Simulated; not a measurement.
**One crystal, many levels of theory: KSrCeNbO6 (F-43m)**

Aim: the gap of KSrCeNbO6 (F-43m) at several levels of theory on one structure, with the time that each takes.

Main program and level: unnamed code; density functionals, hybrids and G0W0, plane waves, PAW.

In doubt: a part-filled 4f shell, where there is one, can sit in one of many states (step 5), so energies may not be the lowest and differences between runs may mislead; derivatives with an open 4f shell can jump between states (step 5), which bears on forces and vibrations.

## Step 1: Set-up

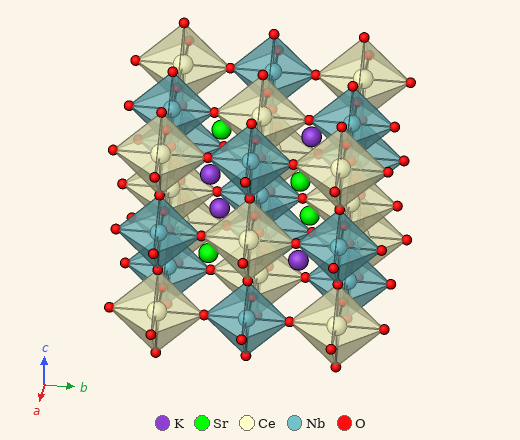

Start, viewed slightly off an axis; potassium purple, strontium green, cerium light yellow, niobium teal, oxygen red. This picture shows the conventional cell, with its axes. Some periodic images of atoms are drawn too.

The cell and positions are those that the Materials Project relaxed with its own functionals (PBE, PBE+U or r2SCAN), kept fixed. In the band run's own cell and settings the largest force is 0.40 eV/Å. Spin-orbit coupling is left out unless a step names it.

The logs state that the PAW files were generated under PBE.

## Step 2: LDA on the 6×6×6 mesh

This step: DFT, LDA, plane waves, PAW; PAW set soft_1.

File input.yaml:

```yaml
crystal:
  lattice:
    - [0.0, 4.25313035, 4.25313035]
    - [4.25313035, 0.0, 4.25313035]
    - [4.25313035, 4.25313035, 0.0]
  atoms:
    - { symbol: K, position: [0.75, 0.75, 0.75] }
    - { symbol: Sr, position: [0.25, 0.25, 0.25] }
    - { symbol: Ce, position: [0.0, 0.0, 0.0] }
    - { symbol: Nb, position: [0.5, 0.5, 0.5] }
    - { symbol: O, position: [0.73719106, 0.26280894, 0.26280894] }
    - { symbol: O, position: [0.26280894, 0.73719106, 0.73719106] }
    - { symbol: O, position: [0.73719106, 0.73719106, 0.26280894] }
    - { symbol: O, position: [0.26280894, 0.26280894, 0.73719106] }
    - { symbol: O, position: [0.26280894, 0.73719106, 0.26280894] }
    - { symbol: O, position: [0.73719106, 0.26280894, 0.73719106] }
kpoints:
  mp_grid: { grid: [6, 6, 6] }
  band_path:
    path:
      - [0.0, 0.0, 0.0]
      - [-0.5, -0.5, 0.0]
      - [-0.375, -0.375, 0.25]
      - [-0.375, 0.0, 0.375]
      - [0.0, 0.0, 0.5]
      - [-0.5, -0.25, 0.25]
    npoints: 1
hamiltonian:
  xc: lda
  pseudopotentials: { kind: paw, paw: { folder: soft_1 }, xc_functional: pbe }
scf:
  occupations: { method: fixed }
  n_extra_bands: 7
output:
  eigenvalues: true
  forces: true
  stress: true
  write_density: true
  write_potential: true
  elf: true
  volumetric_format: npy
```

On the command line:

```
$ dft run input.yaml --threads 2 --pin off --max-ram 92160MiB --backend cuda --events-out ev --progress --plain --runs-dir out --devices 1 --max-vram 13GiB
```

Numbers of over 12 decimals in the logs are rounded to 6 here.

The log of the run:

```text
scf.n_extra_bands = 7 over 40 filled bands (N_el = 80.0): the run solves 47 bands
GPUs: using 1 of 1 available (devices: 1).
Engine: dft, x86_64-unknown-linux-gnu
Pseudopotentials: kind: paw
Pseudopotential: K, paw, valence charge 9, recommended cutoff 420 eV (normal), soft_1/K.paw
Pseudopotential: Sr, paw, valence charge 10, recommended cutoff 420 eV (normal), soft_1/Sr.paw
Pseudopotential: Ce, paw, valence charge 12, recommended cutoff 420 eV (normal), soft_1/Ce.paw
Pseudopotential: Nb, paw, valence charge 13, recommended cutoff 420 eV (normal), soft_1/Nb.paw
Pseudopotential: O, paw, valence charge 6, recommended cutoff 420 eV (normal), soft_1/O.paw
Functional definition: SPW92
  exchange = slater_x
  correlation = pw_c
device memory: the entry about to start is reckoned to put 3.2 GiB on a device that reports 39.1 GiB free (of which the cap on the GPU budget leaves the run 13.0 GiB)
GPU FFT provider: cuFFT
GPU libraries: cuBLAS 13.8.2, cuFFT 12.4.0, cuSOLVER 12.3.4
Crystal: 10 atoms, lattice volume = 153.871 Å³
Basis set: ecut = 420 eV, 2975 PW (Γ)
Bands: 47, of which v1, the nominal top of the filled ones, is band 40 counted from 1 (39 counted from 0)
Symmetry: 24 space group operations
Space group: F-43m (ITA 216), of the structure as read, at distance tolerance 5.4e-5 Å
k-points: 16 of 216 (time reversal used)
Non-local potential: K, projectors of the file, l = 0: 3, l = 1: 2, l = 2: 2
Non-local potential: Sr, projectors of the file, l = 0: 3, l = 1: 2, l = 2: 2
Non-local potential: Ce, projectors of the file, l = 0: 3, l = 1: 2, l = 2: 2, l = 3: 3
Non-local potential: Nb, projectors of the file, l = 0: 3, l = 1: 2, l = 2: 2, l = 3: 1
Non-local potential: O, projectors of the file, l = 0: 2, l = 1: 2, l = 2: 1
PAW form: soft (Blöchl's): semilocal exchange-correlation on the pseudo side does not see the compensation charge
PAW frozen core: K, regenerated for the run's functional, and the local potential with it (the file was generated under x = pbe(κ = 0.804, μ = 0.219515), c = pbe(β = 0.066725))
PAW frozen core: Sr, regenerated for the run's functional, and the local potential with it (the file was generated under x = pbe(κ = 0.804, μ = 0.219515), c = pbe(β = 0.066725))
PAW frozen core: Ce, regenerated for the run's functional, and the local potential with it (the file was generated under x = pbe(κ = 0.804, μ = 0.219515), c = pbe(β = 0.066725))
PAW frozen core: Nb, regenerated for the run's functional, and the local potential with it (the file was generated under x = pbe(κ = 0.804, μ = 0.219515), c = pbe(β = 0.066725))
PAW frozen core: O, regenerated for the run's functional, and the local potential with it (the file was generated under x = pbe(κ = 0.804, μ = 0.219515), c = pbe(β = 0.066725))
PAW one-centre angular grid: K, 110 points (default); XC on 64 Gauss nodes
PAW one-centre angular grid: Sr, 110 points (default); XC on 64 Gauss nodes
PAW one-centre angular grid: Ce, 590 points (default); XC on 64 Gauss nodes
PAW one-centre angular grid: Nb, 590 points (default); XC on 64 Gauss nodes
PAW one-centre angular grid: O, 110 points (default); XC on 64 Gauss nodes
Initial density: superposition of atomic densities (chi_scale 0.1, normalization cell, long waves kept (reshape's long-wave potential 0.01 eV rms))
Initial wavefunctions: pseudopotential atomic-orbital guess
GPU buffer pool allocated for 91125 grid points (all kernels)
GPU transforms: local potential and band sums: pruned to the plane-wave sphere, on 45×45×45
Functional: x = slater, c = lda
SCF iter   1: F=—  HF=-19132.090463 eV  |F-HF|=—  |Δ(HF+E_count)|=         —  Δρ=1.77e-1  dr2=9.60e1  ethr=3.10e-3  ⟨swp⟩=4.7  Hψ=2576  notcnv=0  defer=47
preconditioner: auto → Resta (q_TF=auto, 2.447 Å⁻¹)  ε∞=8.8  [insulator: Δε(μ)=0.000 eV  Ē_g=8.709 eV  n_scr=26 (ndim 8)  ℏωp=24.3 eV  f_vac=0.000  ε∞_Penn≈8.8]
SCF iter   2: F=—  HF=-19138.108455 eV  |F-HF|=—  |Δ(HF+E_count)|=    6.02e0  Δρ=1.37e-1  dr2=3.11e1  ethr=3.10e-3  ⟨swp⟩=5.2  Hψ=2405  notcnv=0  defer=63
SCF iter   3: F=—  HF=-19129.735353 eV  |F-HF|=—  |Δ(HF+E_count)|=    8.37e0  Δρ=7.90e-2  dr2=1.04e1  ethr=3.10e-3  ⟨swp⟩=3.4  Hψ=1530  notcnv=0  defer=66
SCF iter   4: F=—  HF=-19126.259156 eV  |F-HF|=—  |Δ(HF+E_count)|=    3.48e0  Δρ=2.51e-2  dr2=1.96e0  ethr=3.10e-3  ⟨swp⟩=4.4  Hψ=2209  notcnv=0  defer=53
SCF iter   5: F=—  HF=-19126.330306 eV  |F-HF|=—  |Δ(HF+E_count)|=   7.12e-2  Δρ=4.24e-2  dr2=4.18e0  ethr=2.45e-3  ⟨swp⟩=2.0  Hψ=1057  notcnv=0  defer=48
SCF iter   6: F=—  HF=-19126.263539 eV  |F-HF|=—  |Δ(HF+E_count)|=   6.68e-2  Δρ=2.55e-2  dr2=1.37e0  ethr=2.45e-3  ⟨swp⟩=4.5  Hψ=2240  notcnv=0  defer=47
SCF iter   7: F=—  HF=-19126.054450 eV  |F-HF|=—  |Δ(HF+E_count)|=   2.09e-1  Δρ=1.27e-2  dr2=3.47e-1  ethr=1.71e-3  ⟨swp⟩=3.5  Hψ=1479  notcnv=0  defer=46
SCF iter   8: F=—  HF=-19126.007484 eV  |F-HF|=—  |Δ(HF+E_count)|=   4.70e-2  Δρ=3.81e-3  dr2=3.18e-2  ethr=4.33e-4  ⟨swp⟩=3.6  Hψ=1123  notcnv=0  defer=54
SCF iter   9: F=—  HF=-19126.004309 eV  |F-HF|=—  |Δ(HF+E_count)|=   3.17e-3  Δρ=1.13e-3  dr2=2.83e-3  ethr=3.98e-5  ⟨swp⟩=3.2  Hψ=1030  notcnv=0  defer=62
SCF iter  10: F=—  HF=-19126.004090 eV  |F-HF|=—  |Δ(HF+E_count)|=   2.19e-4  Δρ=3.21e-4  dr2=2.35e-4  ethr=3.54e-6  ⟨swp⟩=2.7  Hψ=1154  notcnv=0  defer=72
SCF iter  11: F=—  HF=-19126.004056 eV  |F-HF|=—  |Δ(HF+E_count)|=   3.42e-5  Δρ=4.46e-5  dr2=3.91e-6  ethr=2.94e-7  ⟨swp⟩=2.4  Hψ=1173  notcnv=0  defer=72
SCF iter  12: F=—  HF=-19126.004112 eV  |F-HF|=—  |Δ(HF+E_count)|=   5.60e-5  Δρ=9.37e-6  dr2=2.04e-7  ethr=4.89e-9  ⟨swp⟩=2.1  Hψ=968  notcnv=0  defer=54
SCF iter  13: F=-19126.004112 eV  HF=-19126.004112 eV  |F-HF|=3.88e-8  |Δ(HF+E_count)|=   2.29e-8  Δρ=5.87e-6  dr2=4.57e-8  ethr=1.25e-10  ⟨swp⟩=18.4  Hψ=7055  notcnv=0
SCF 1 converged in 13 iterations: F = -19126.004112 eV  dr2 = 4.57e-8
[...]
device memory: the entry about to start is reckoned to put 2.2 GiB on a device that reports 39.0 GiB free (of which the cap on the GPU budget leaves the run 13.0 GiB)
NSCF: frozen V_eff on 6 k-points
SCF converged after 13 iterations
Free energy (F): -19126.004112 eV
Harris-Foulkes:  -19126.004112 eV  (|F-HF|=3.88e-8)
Internal energy: -19126.004112 eV  (E = F + TS)
E sigma→0 (E₀):  -19126.004112 eV
Fermi energy:    7.325089 eV
--- Per-component energies (eV) ---
  E_band       = -398.249175
  E_kinetic    = 2096.895671
  E_local      = -4675.347024  (includes V_loc(G=0)·N_el)
  E_nonlocal   = 771.730791
  E_hartree    = 1593.525757
  E_xc         = -1040.587283
  E_vxc        = -1235.964556  (∫ρ·V_xc dr)
  E_paw        = -12611.668526  (= ΣΔE_a)
  E_vpaw       = -542.627565  (= ΣTr[D̂ρ^β])
  E_aug_tail   = 0.004635  (compensation charges beyond the density's cutoff)
  E_ewald      = -5262.551516
  E_core_change = 1.993384  (= ΣΔE_core)
  E_smearing   = -0.000000  (= −TS)
  E_closure    = -0.000000  (closes the sum)
  Σ components = -19126.004112   (vs F -19126.004112, Δ=0.00e0)
--- Forces (eV/Å), atoms counted from 1 ---
  atom   1  K     -0.00000000     0.00000000     0.00000000
  atom   2  Sr     0.00000000    -0.00000000     0.00000000
  atom   3  Ce    -0.00000000     0.00000000     0.00000000
  atom   4  Nb     0.00000000     0.00000000    -0.00000000
  atom   5  O      0.52875366    -0.00000000     0.00000000
  atom   6  O     -0.52875366     0.00000000     0.00000000
  atom   7  O     -0.00000000     0.00000000    -0.52875366
  atom   8  O     -0.00000000    -0.00000000     0.52875366
  atom   9  O      0.00000000     0.52875366    -0.00000000
  atom  10  O     -0.00000000    -0.52875366     0.00000000
  max |Σ_I F_I| component: 1.09e-16 eV/Å
--- Stress (GPa, compression-positive) ---
       -9.780256      -0.000000      -0.000000
        0.000000      -9.780256       0.000000
       -0.000000       0.000000      -9.780256
  P = ⅓ Tr σ = -9.7803 GPa (-97.803 kbar)
--- Band table (eV; the first three rows and the last of 16) ---
  k-point 0: bands = [... 36 lower, 6.6801, 7.3251, 7.3251, 7.3251, 9.3584, 9.6541, 9.6541, 9.6541, ... 3 higher]
  k-point 1: bands = [... 36 lower, 6.5318, 7.2251, 7.2251, 7.2435, 9.3620, 9.5455, 9.5455, 9.6702, ... 3 higher]
  k-point 2: bands = [... 36 lower, 6.4758, 6.9569, 6.9569, 7.0396, 9.3667, 9.4575, 9.4575, 9.7007, ... 3 higher]
  k-point 15: bands = [... 36 lower, 6.4200, 6.7948, 6.9713, 7.1733, 9.3722, 9.5736, 9.6186, 9.6187, ... 3 higher]
```

Wall time 8.9 s (1 × NVIDIA H100 80GB HBM3 (shared by 6 runs) with 2 threads of AMD EPYC 7R13 (Zen 3), shared host); peak memory 1 GiB.

In the SCF lines HF is the Harris–Foulkes energy and dr2 the Hartree energy of the density residual, in eV; the loop may stop once dr2 is under the threshold and the program's other checks hold. Hψ counts applications of the Hamiltonian.

Numbers from this step:

| Property | Result |
| --- | --- |
| pressure | -9.780 GPa |
| gap | 2.033 eV |
| valence top at | Γ |
| conduction bottom at | Γ |
| least direct gap | 2.033 eV |

Over mesh and listed points the gap is 2.033 eV, direct, at k = Γ. The pressure in this cell is -10 GPa; the cell is kept. The program's warnings for this run: metallic iterate.

## Step 3: PBEsol on the 6×6×6 mesh

This step: DFT, PBEsol, plane waves, PAW; PAW set soft_1.

input.yaml, as its differences from that of step 2:

```diff
@@ -28,3 +28,3 @@
 hamiltonian:
-  xc: lda
+  xc: pbesol
   pseudopotentials: { kind: paw, paw: { folder: soft_1 }, xc_functional: pbe }
@@ -37,5 +37 @@
   stress: true
-  write_density: true
-  write_potential: true
-  elf: true
-  volumetric_format: npy
```

The log of the run:

```text
[...]
GPUs: using 1 of 1 available (devices: 1).
[...]
GPU FFT provider: cuFFT
GPU libraries: cuBLAS 13.8.2, cuFFT 12.4.0, cuSOLVER 12.3.4
Crystal: 10 atoms, lattice volume = 153.871 Å³
Basis set: ecut = 420 eV, 2975 PW (Γ), exchange–correlation on 90×90×90 points (8 copies of the dense FFT grid, shifted against one another)
Bands: 47, of which v1, the nominal top of the filled ones, is band 40 counted from 1 (39 counted from 0)
Symmetry: 24 space group operations
[...]
k-points: 16 of 216 (time reversal used)
[...]
GPU buffer pool allocated for 91125 grid points (all kernels)
[...]
SCF iter   1: F=—  HF=-19372.592934 eV  |F-HF|=—  |Δ(HF+E_count)|=         —  Δρ=1.49e-1  dr2=7.23e1  ethr=3.10e-3  ⟨swp⟩=4.5  Hψ=2608  notcnv=0  defer=46
[...]
atom   5  O      0.44306898     0.00000000    -0.00000000
  atom   6  O     -0.44306898     0.00000000    -0.00000000
  atom   7  O     -0.00000000     0.00000000    -0.44306898
  atom   8  O     -0.00000000    -0.00000000     0.44306898
  atom   9  O      0.00000000     0.44306898    -0.00000000
  atom  10  O     -0.00000000    -0.44306898     0.00000000
  max |Σ_I F_I| component: 1.12e-16 eV/Å
--- Stress (GPa, compression-positive) ---
       -6.167302      -0.000000      -0.000000
        0.000000      -6.167302       0.000000
       -0.000000       0.000000      -6.167302
  P = ⅓ Tr σ = -6.1673 GPa (-61.673 kbar)
--- Band table (eV; the first three rows and the last of 16) ---
  k-point 0: bands = [... 36 lower, 6.9303, 7.5727, 7.5727, 7.5727, 9.6344, 9.9344, 9.9344, 9.9344, ... 3 higher]
  k-point 1: bands = [... 36 lower, 6.7831, 7.4740, 7.4740, 7.4915, 9.6377, 9.8253, 9.8253, 9.9503, ... 3 higher]
  k-point 2: bands = [... 36 lower, 6.7262, 7.2080, 7.2080, 7.2884, 9.6420, 9.7375, 9.7375, 9.9806, ... 3 higher]
  k-point 15: bands = [... 36 lower, 6.6729, 7.0461, 7.2240, 7.4230, 9.6471, 9.8536, 9.8987, 9.8991, ... 3 higher]
[key lines of the parts left out:]
SCF converged after 12 iterations
Free energy (F): -19367.074482 eV
Fermi energy:    7.572728 eV
```

It took 12 s on 1 × NVIDIA H100 80GB HBM3 (shared by 6 runs) with 2 threads; peak memory 0.99 GiB; 16 s of CPU time.

Numbers from this step:

- pressure: -6.167 GPa
- gap: 2.062 eV
- valence top at: Γ
- conduction bottom at: Γ
- least direct gap: 2.062 eV

Over mesh and listed points the gap is 2.062 eV, direct, at k = Γ. The pressure in this cell is -6 GPa; the cell is kept. PBEsol against LDA: 2.062 − 2.033 = +0.029 eV, with the same mesh, files and cutoff, and both edges at the same k points.

## Step 4: PBE on the 6×6×6 mesh

Levels along a band path and on the mesh show where this functional puts the band edges.

This step: DFT, PBE, plane waves, PAW; PAW set soft_1.

input.yaml, as its differences from that of step 3:

```diff
@@ -20,14 +20,10 @@
     path:
-      - [0.0, 0.0, 0.0]
-      - [-0.5, -0.5, 0.0]
-      - [-0.375, -0.375, 0.25]
-      - [-0.375, 0.0, 0.375]
-      - [0.0, 0.0, 0.5]
-      - [-0.5, -0.25, 0.25]
-    npoints: 1
+      - [[0.0, 0.0, 0.0], [-0.5, -0.5, 0.0], [-0.375, -0.375, 0.25]]
+      - [[-0.375, 0.0, 0.375], [0.0, 0.0, 0.0], [0.0, 0.0, 0.5], [-0.5, -0.25, 0.25], [-0.5, -0.5, 0.0]]
+    npoints: 10
 hamiltonian:
-  xc: pbesol
-  pseudopotentials: { kind: paw, paw: { folder: soft_1 }, xc_functional: pbe }
+  xc: pbe
+  pseudopotentials: { kind: paw, paw: { folder: soft_1 } }
 scf:
-  occupations: { method: fixed }
+  occupations: { method: fermi_dirac, width: 0.02 }
   n_extra_bands: 7
@@ -37 +33,5 @@
   stress: true
+  write_density: true
+  write_potential: true
+  elf: true
+  volumetric_format: npy
```

The log of the run:

```text
[...]
GPUs: using 1 of 1 available (devices: 1).
[...]
GPU FFT provider: cuFFT
GPU libraries: cuBLAS 13.8.2, cuFFT 12.4.0, cuSOLVER 12.3.4
Crystal: 10 atoms, lattice volume = 153.871 Å³
Basis set: ecut = 420 eV, 2975 PW (Γ), exchange–correlation on 90×90×90 points (8 copies of the dense FFT grid, shifted against one another)
[...]
k-point 0: bands = [... 36 lower, 7.0726, 7.7144, 7.7144, 7.7144, 9.7749, 10.0774, 10.0774, 10.0774, ... 3 higher]
  k-point 1: bands = [... 36 lower, 6.9301, 7.6178, 7.6178, 7.6346, 9.7779, 9.9765, 9.9765, 10.0929, ... 3 higher]
  k-point 2: bands = [... 36 lower, 6.8802, 7.3574, 7.3574, 7.4350, 9.7817, 9.8892, 9.8892, 10.1223, ... 3 higher]
  k-point 15: bands = [... 36 lower, 6.8303, 7.1916, 7.3683, 7.5669, 9.7863, 10.0011, 10.0428, 10.0432, ... 3 higher]
[key lines of the parts left out:]
SCF converged after 10 iterations
Free energy (F): -19628.124020 eV
Fermi energy:    8.717269 eV
P = ⅓ Tr σ = -1.8672 GPa (-18.672 kbar)
```

Run time: 8.4 s. Hardware: 1 × NVIDIA H100 80GB HBM3 (shared by 6 runs) with 2 threads; peak memory 1 GiB; 8.9 s of CPU time.

Numbers from this step:

```yaml
pressure: -1.867 GPa
gap: 2.061 eV
valence_top_at: Γ
conduction_bottom_at: Γ
least_direct_gap: 2.061 eV
```

Over mesh and path the gap is 2.061 eV, direct, at k = Γ. PBE against PBEsol: 2.061 − 2.062 = −0.001 eV, with the same mesh, files and cutoff, and both edges at the same k points.

## Step 5: PBE+SOC on the 6×6×6 mesh

This run has two-component orbitals with spin-orbit coupling.

This step: DFT, PBE with spin-orbit coupling, plane waves, PAW; PAW set soft_1.

input.yaml, the sections that differ from step 4:

```yaml
kpoints:
  mp_grid: { grid: [6, 6, 6] }
  band_path:
    path:
      - [0.0, 0.0, 0.0]
      - [-0.5, -0.5, 0.0]
      - [-0.375, -0.375, 0.25]
      - [-0.375, 0.0, 0.375]
      - [0.0, 0.0, 0.5]
      - [-0.5, -0.25, 0.25]
    npoints: 1
hamiltonian:
  xc: pbe
  pseudopotentials: { kind: paw_fr, paw: { folder: soft_1 } }
scf:
  occupations: { method: fixed }
  n_extra_bands: 14
magnetization:
  noncollinear: true
  spin_orbit: true
# crystal, output: as in step 4
```

The log of the run:

```text
[...]
GPUs: using 1 of 1 available (devices: 1).
[...]
non-collinear run that drives no moment, with spin-orbit: no starting moment large enough to seed its density (crystal.atoms[].spin), no starting occupations that ask for one, no magnetisation constraint and no magnetic field, so the semilocal B_xc is pinned to zero
[...]
k-point 0: bands = [... 76 lower, 7.7155, 7.7155, 7.7155, 7.7155, 9.7181, 9.7181, 10.0778, 10.0778, ... 10 higher]
  k-point 1: bands = [... 76 lower, 7.6275, 7.6280, 7.6319, 7.6319, 9.7088, 9.7088, 9.9542, 9.9637, ... 10 higher]
  k-point 2: bands = [... 76 lower, 7.3744, 7.3751, 7.4311, 7.4311, 9.6945, 9.6945, 9.8486, 9.8528, ... 10 higher]
  k-point 15: bands = [... 76 lower, 7.3638, 7.3841, 7.5694, 7.5740, 9.7146, 9.7182, 9.9827, 9.9899, ... 10 higher]
[key lines of the parts left out:]
SCF converged after 15 iterations
Magnetization: |M| = 0.0000 μB,  M = (+0.0000, +0.0000, +0.0000) μB
Free energy (F): -19635.682576 eV
Fermi energy:    7.715451 eV
P = ⅓ Tr σ = -1.9092 GPa (-19.092 kbar)
```

The job ended after 15 s (1 × NVIDIA H100 80GB HBM3 (shared by 6 runs) with 2 threads; peak memory 1.3 GiB; 24 s of CPU time).

This step gave:

```
pressure             : -1.909 GPa
gap                  : 1.973 eV
valence top at       : Γ
conduction bottom at : L
least direct gap     : 2.003 eV
```

Over mesh and listed points the gap is 1.973 eV, from k = Γ to k = (0.000, 0.000, 0.500). The least direct gap found is 2.003 eV, at k = Γ. PBE+SOC against PBE: 1.973 − 2.061 = −0.088 eV. Mesh, set of files and cutoff are the same, but the conduction bottom lies at another k point, so this need not be the shift of one pair of states. The spin-orbit run sees mesh and listed points alone, so its gap is an upper bound: the coupling can move an edge off these points, the more so as this crystal has no centre of inversion, and the change over the zone, its sign included where it is small, is not known.

[end of part 1 of 3]

[Paths, hosts, dates, memory and timing lines, banners, echoed tables and standing remarks are left out of the program output.]

[Logs are printed without paths, hosts, clocks, repeated set-up lines and the standing remarks that a program may print on its own settings, such as how far it seeks lower states.]

[Runs of the session that timed out or met a known fault of the program may be left out.]

[Cells called generated may have been cut or substituted from an entry of the Crystallography Open Database or the Materials Project.]

[Hosts, paths, dates, database ids (printed as entryN), source tags and the programs' standing remarks are cut or masked in the printed files.]

[Where an RPA ε∞ is given, it is that of the G0W0 mesh and is not shown converged in it. Names of k-points follow the symmetry that the program found, which can be lower than the space group named. Band edges on a path are those of the sampled points; other points can move an edge, and change direct to indirect where valleys lie close.]

[Hybrid gaps are those of their k-mesh and are not shown converged in it.]
